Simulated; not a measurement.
# Direct or indirect: BeS (F-43m)

Space group F-43m (No. 216). a = 4.850 Å, b = 4.850 Å, c = 4.850 Å, α = 90.00°, β = 90.00°, γ = 90.00°
| atom | site | symmetry | x | y | z |
| --- | --- | --- | --- | --- | --- |
| S | 4c | -43m | 0.2500 | 0.2500 | 0.2500 |
| Be | 4a | -43m | 0.0000 | 0.0000 | 0.0000 |

Method: PBEsol, independent particles, without spin-orbit coupling, line width 0.1 eV (Gaussian). The band structure gives a fundamental gap of 2.92 eV. The spectrum of vertical transitions near the edge:

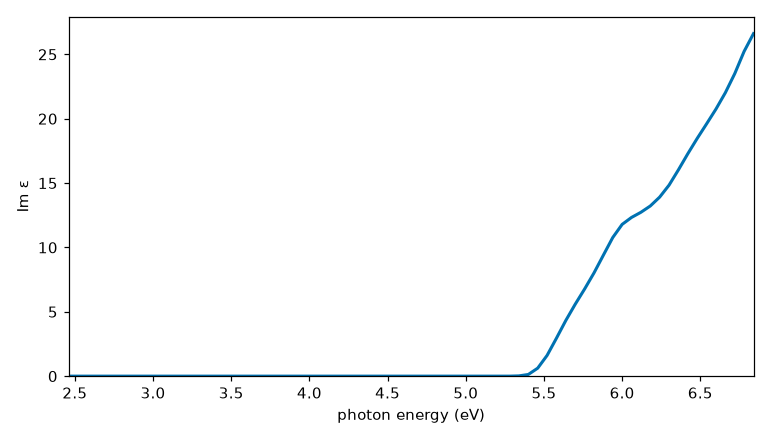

Task: Is the gap direct or indirect, and about where do vertical transitions set in?

Result: Indirect, by the band path, whose least direct gap is 5.58 eV. The curves fit this: they stay near zero above 2.92 eV and rise only from about 5.6 eV, though a forbidden direct transition would look alike. Lines are broadened by 0.1 eV, which spreads the edge, and phonons, which would give weak absorption from the fundamental gap up, are left out.

Run times and hardware (PBEsol, BeS, 2 atoms, k-mesh 9×9×9, cutoff 420 eV), all on 4 threads of Intel Xeon at 2.50GHz (Skylake/Cascade Lake), shared host:

| run | dense mesh | wall time |
| --- | --- | --- |
| SCF and bands | – | 1.7 s |
| SCF and optical response | 8×8×8 | 4.3 s |
